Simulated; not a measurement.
# Neighbours in Lu₂MgS₄, shell by shell

Lu₂MgS₄, cubic, space group Fd3̄m (No. 227), a = 10.761 Å. This is the relaxed structure, by LDA.

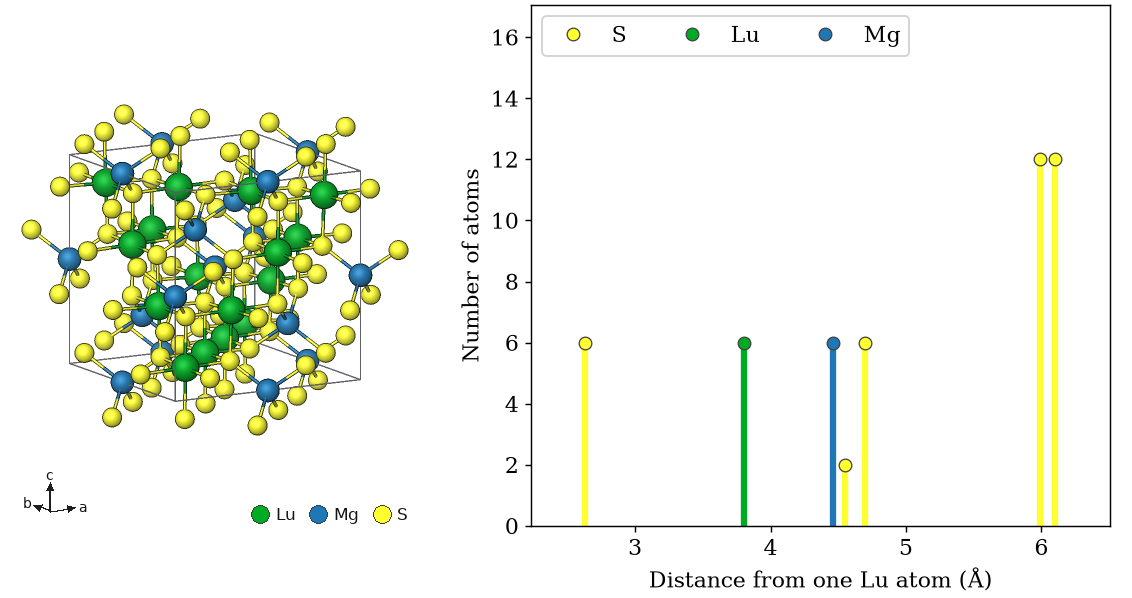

Counting outward from one Lu, the atoms come in shells: 6 S at 2.63 Å, 6 Lu at 3.80 Å, 6 Mg at 4.46 Å and 2 S at 4.55 Å. A pair distribution function has its peaks at these distances, each broadened by the atoms' motion. The nearest other Lu atoms lie 3.80 Å away, 1.45 times as far as the first shell.

```
distance (Å)  element  atoms
       2.629        S      6
       3.805       Lu      6
       4.461       Mg      6
       4.552        S      2
       4.697        S      6
       5.989        S     12
       6.100        S     12
```

The structure is taken as given: this run doesn't tell whether it is the form that the compound takes at room conditions.

Measured cost: 9.1 s on 4 threads of AMD EPYC 9R45 (Zen 5), shared host (cell relaxation, LDA, Lu2MgS4, 14 atoms, k-mesh 4×4×4, cutoff 420 eV).
